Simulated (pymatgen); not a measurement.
# X-ray and neutron powder patterns of CaBe₂Ge₂

CaBe₂Ge₂ (space group P4/nmm, No. 129), with a = 4.020 Å and c = 9.920 Å. The two patterns below are simulations from the same structure, for Cu Kα radiation (1.5418 Å) and neutrons of 2.52 Å (without magnetic scattering). The axis Q = 4π sin θ/λ doesn’t depend on the wavelength, so lines of the same planes stand at the same place.

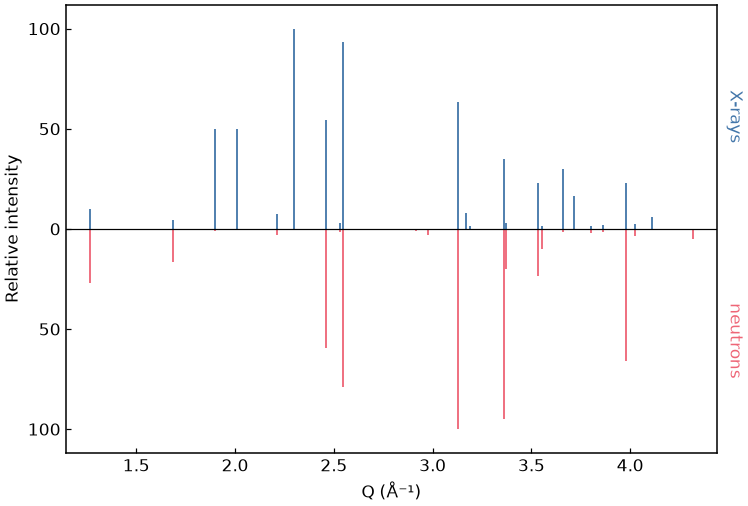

In the range that both cover, (111) (d = 2.733 Å) is the strongest line with X-rays and (200) (d = 2.010 Å) with neutrons. (114) goes from 35 % with X-rays to 95 % with neutrons. (003) goes from 50 % with X-rays to 1 % with neutrons. X-rays scatter from electrons, so Ge with 32 of them outweighs Be with 4, and the atoms' scattering falls off towards high Q. Neutrons scatter from nuclei, without such a fall-off, and with scattering lengths that have nothing to do with the number of electrons: 8.2 fm for Ge, 4.7 fm for Ca and 7.8 fm for Be. Both patterns are scaled to their strongest line in the range shown, and some weak lines are left out.

Measured cost of the runs behind these results (pymatgen, CaBe2Ge2), all on 1 thread of Arm Neoverse V1, shared host:

| run | wall time |
| --- | --- |
| X-ray powder pattern | 1.5 s |
| neutron powder pattern | 1.5 s |
